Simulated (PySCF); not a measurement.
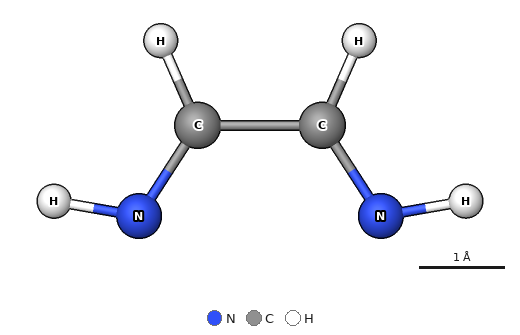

Fig. 1: The input geometry (ball-and-stick view, seen on its broad side). Bond lengths as drawn: C–C 1.48 Å, C–H 1.10 Å, C–N 1.28 Å and H–N 1.03 Å.

## Excited-state calculation of C₂H₄N₂

- system: C₂H₄N₂, SMILES N=CC=N
- method: TDA (KT2)/pcseg-0, RKS, C-PCM solvent water (PySCF 2.14.0)

The geometry was optimised with B97-3/6-31G.

## Input (job.py)
```python
# N=CC=N
from pyscf import gto, dft, tdscf, solvent

system = gto.M(
    atom='''
N     -1.230644     0.989455    -0.482973
C     -0.011544     0.758447    -0.160114
C      0.480982    -0.587396     0.215276
N     -0.273603    -1.623530     0.241058
H     -1.405392     1.973801    -0.715030
H      0.763775     1.533131    -0.134691
H      1.547733    -0.610717     0.467048
H      0.223972    -2.476173     0.521590
''',
    basis='pcseg-0',
    max_memory=1860,
    verbose=4,
    spin=0,
)

calc0 = dft.RKS(system, xc='kt2')
calc0 = calc0.PCM()
calc0.with_solvent.method = 'C-PCM'
calc0.with_solvent.eps = 78.3553  # water
calc0.kernel()

etot = calc0.e_tot
print(f'total energy: {etot:.8f} hartree')

td = calc0.TDA()
td.nstates = 3
td.singlet = False
td.kernel()
td.analyze()
roots = td.e * 27.211386
```

Hardware: 1 thread of AMD EPYC (Zen 3), 192 GiB of memory available, shared host.

Launch command:
```bash
OMP_NUM_THREADS=1 python job.py
```

## Log
```
PySCF version 2.14.0

[INPUT] num. atoms = 8
[INPUT] num. electrons = 30
[INPUT] charge = 0
[INPUT] spin (= nelec alpha-beta = 2S) = 0
[INPUT] symmetry False subgroup None
[INPUT] Mole.unit = angstrom
[INPUT] Symbol           X                Y                Z      unit          X                Y                Z       unit  Magmom
[INPUT]  1 N     -1.230644000000   0.989455000000  -0.482973000000 AA   -2.325580116839   1.869798962582  -0.912686695560 Bohr   0.0
[INPUT]  2 C     -0.011544000000   0.758447000000  -0.160114000000 AA   -0.021814998382   1.433257109998  -0.302571608709 Bohr   0.0
[INPUT]  3 C      0.480982000000  -0.587396000000   0.215276000000 AA    0.908924250846  -1.110017566665   0.406812681192 Bohr   0.0
[INPUT]  4 N     -0.273603000000  -1.623530000000   0.241058000000 AA   -0.517034736859  -3.068027055015   0.455533600135 Bohr   0.0
[INPUT]  5 H     -1.405392000000   1.973801000000  -0.715030000000 AA   -2.655805977655   3.729943314393  -1.351210870848 Bohr   0.0
[INPUT]  6 H      0.763775000000   1.533131000000  -0.134691000000 AA    1.443325570790   2.897197703081  -0.254529101444 Bohr   0.0
[INPUT]  7 H      1.547733000000  -0.610717000000   0.467048000000 AA    2.924791483951  -1.154087869616   0.882592807026 Bohr   0.0
[INPUT]  8 H      0.223972000000  -2.476173000000   0.521590000000 AA    0.423245739571  -4.679288807043   0.985662249312 Bohr   0.0

nuclear repulsion = 104.694601161388
number of shells = 12
number of NR pGTOs = 72
number of NR cGTOs = 44
basis = pcseg-0
ecp = {}

******** <class 'pyscf.solvent._attach_solvent.PCMRKS'> ********
method = PCMRKS
initial guess = minao
damping factor = 0
level_shift factor = 0
DIIS = <class 'pyscf.scf.diis.CDIIS'>
diis_start_cycle = 1
diis_space = 8
diis_damp = 0
SCF conv_tol = 1e-09
SCF conv_tol_grad = None
SCF max_cycles = 50
direct_scf = True
direct_scf_tol = 1e-13
XC library pyscf.dft.libxc version 7.0.0
    S. Lehtola, C. Steigemann, M. J.T. Oliveira, and M. A.L. Marques.,  SoftwareX 7, 1–5 (2018)
XC functionals = kt2
radial grids:
    Treutler-Ahlrichs [JCP 102, 346 (1995); DOI:10.1063/1.469408] (M4) radial grids

becke partition: Becke, JCP 88, 2547 (1988); DOI:10.1063/1.454033
pruning grids: <function nwchem_prune>
grids dens level: 3
symmetrized grids: False
atomic radii adjust function: <function treutler_atomic_radii_adjust>
small_rho_cutoff = 0
******** <class 'pyscf.solvent.pcm.PCM'> (In testing) ********

WARN: PCM is an experimental feature. It is still in testing.
Features and APIs may be changed in the future.

lebedev_order = 29 (302 grids per sphere)
eps = 78.3553
frozen = False
Set gradient conv threshold to 3.16228e-05
Initial guess from minao.
tot grids = 95272
PCM E_diel = -0.000474949423297591
Solvent Energy = -0.000474949423297591
init E= -191.010526733981
  HOMO = -0.288035016097716  LUMO = -0.138506393693681  gap/eV = 4.06888
PCM E_diel = -0.0354781486349102
Solvent Energy = -0.0354781486349102
cycle= 1 E= -190.656366471359  delta_E= 0.354  |g|= 0.33  |ddm|= 2.95
  HOMO = -0.174269294658773  LUMO = -0.0657886659204905  gap/eV = 2.95191
PCM E_diel = -0.0122883192063557
Solvent Energy = -0.0122883192063557
cycle= 2 E= -190.560713417748  delta_E= 0.0957  |g|= 0.717  |ddm|= 1.39
  HOMO = -0.218637979863611  LUMO = -0.0940742243996422  gap/eV = 3.38955
PCM E_diel = -0.0226169728223909
Solvent Energy = -0.0226169728223909
cycle= 3 E= -190.682213493592  delta_E= -0.122  |g|= 0.0713  |ddm|= 0.844
  HOMO = -0.226840896890132  LUMO = -0.103610496292772  gap/eV = 3.35327
PCM E_diel = -0.0225910491548615
Solvent Energy = -0.0225910491548615
cycle= 4 E= -190.683517038923  delta_E= -0.0013  |g|= 0.0195  |ddm|= 0.0979
  HOMO = -0.225972723937095  LUMO = -0.10183667553458  gap/eV = 3.37791
PCM E_diel = -0.0225707470012145
Solvent Energy = -0.0225707470012145
cycle= 5 E= -190.683621344078  delta_E= -0.000104  |g|= 0.00113  |ddm|= 0.0253
  HOMO = -0.226011600231143  LUMO = -0.101878079877787  gap/eV = 3.37785
PCM E_diel = -0.0226139480550301
Solvent Energy = -0.0226139480550301
cycle= 6 E= -190.683621729249  delta_E= -3.85e-07  |g|= 0.000209  |ddm|= 0.00208
  HOMO = -0.226008343879311  LUMO = -0.101877855405828  gap/eV = 3.37776
PCM E_diel = -0.0226108989635437
Solvent Energy = -0.0226108989635437
cycle= 7 E= -190.683621728076  delta_E= 1.17e-09  |g|= 0.000232  |ddm|= 0.000434
  HOMO = -0.226007301541172  LUMO = -0.101877717793432  gap/eV = 3.37774
PCM E_diel = -0.0226097825357696
Solvent Energy = -0.0226097825357696
cycle= 8 E= -190.683621741428  delta_E= -1.34e-08  |g|= 2.22e-06  |ddm|= 0.000239
  HOMO = -0.226007498654141  LUMO = -0.101877829836623  gap/eV = 3.37774
PCM E_diel = -0.0226097941880818
Solvent Energy = -0.0226097941880818
cycle= 9 E= -190.683621741429  delta_E= -1.59e-12  |g|= 5.14e-07  |ddm|= 5.51e-06
  HOMO = -0.226007498534621  LUMO = -0.101877822815651  gap/eV = 3.37774
PCM E_diel = -0.0226097935783867
Solvent Energy = -0.0226097935783867
Extra cycle  E= -190.68362174143  delta_E= -4.55e-13  |g|= 5.98e-07  |ddm|= 1.5e-06
converged SCF energy = -190.68362174143
total energy: -190.68362174 hartree

******** <class 'pyscf.solvent._attach_solvent.PCMTDA'> for <class 'pyscf.solvent._attach_solvent.PCMRKS'> ********
nstates = 3 triplet
deg_eia_thresh = 1.000e-03
wfnsym = None
conv_tol = 1e-05
eigh lindep = 1e-12
eigh level_shift = 0
eigh max_cycle = 100

Solvent model for TDDFT:
******** <class 'pyscf.solvent.pcm.PCM'> (In testing) ********

WARN: PCM is an experimental feature. It is still in testing.
Features and APIs may be changed in the future.

lebedev_order = 29 (302 grids per sphere)
eps = 1.78
frozen = False
TDDFT non-equilibrium solvation with eps=1.78
Excitation energies (eV)
[2.97290558 3.0253524  3.65237011]

** Triplet excitation energies and oscillator strengths **
      15 -> 16        0.70482
      14 -> 16        0.70461
      13 -> 16       -0.69994

** Transition electric dipole moments (AU) **
state          X           Y           Z        Dip. S.      Osc.
  1         0.0000      0.0000      0.0000      0.0000      0.0000
  2         0.0000      0.0000      0.0000      0.0000      0.0000
  3         0.0000      0.0000      0.0000      0.0000      0.0000

** Transition velocity dipole moments (imaginary part, AU) **
state          X           Y           Z        Dip. S.      Osc.
  1        -0.0000     -0.0000     -0.0000      0.0000      0.0000
  2        -0.0000     -0.0000     -0.0000      0.0000      0.0000
  3        -0.0000     -0.0000     -0.0000      0.0000      0.0000

** Transition magnetic dipole moments (imaginary part, AU) **
state          X           Y           Z
  1        -0.0000     -0.0000     -0.0000
  2        -0.0000     -0.0000     -0.0000
  3        -0.0000     -0.0000     -0.0000
```

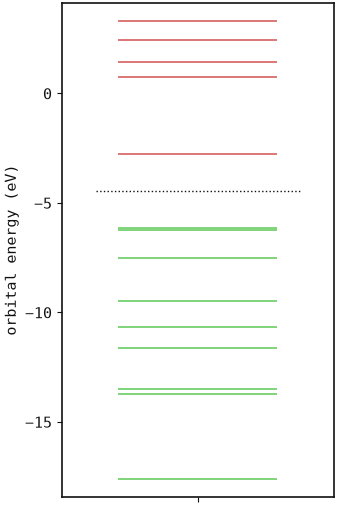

Fig. 2: Orbital energies near the frontier; the dotted line parts filled from empty levels, and levels within 0.02 eV of each other stand side by side. Highest filled −6.15 eV, lowest empty −2.77 eV, 3.38 eV apart.

## Results in brief

| quantity | value |
| --- | --- |
| outcome | converged |
| total energy | −190.683622 hartree |
| solvation energy | −0.022610 hartree |
| basis functions | 44 |
| HOMO | −6.15 eV |
| LUMO | −2.77 eV |
| dipole moment | 4.58 D |
| wall time | 11 s |
| peak memory | 0.43 GiB |
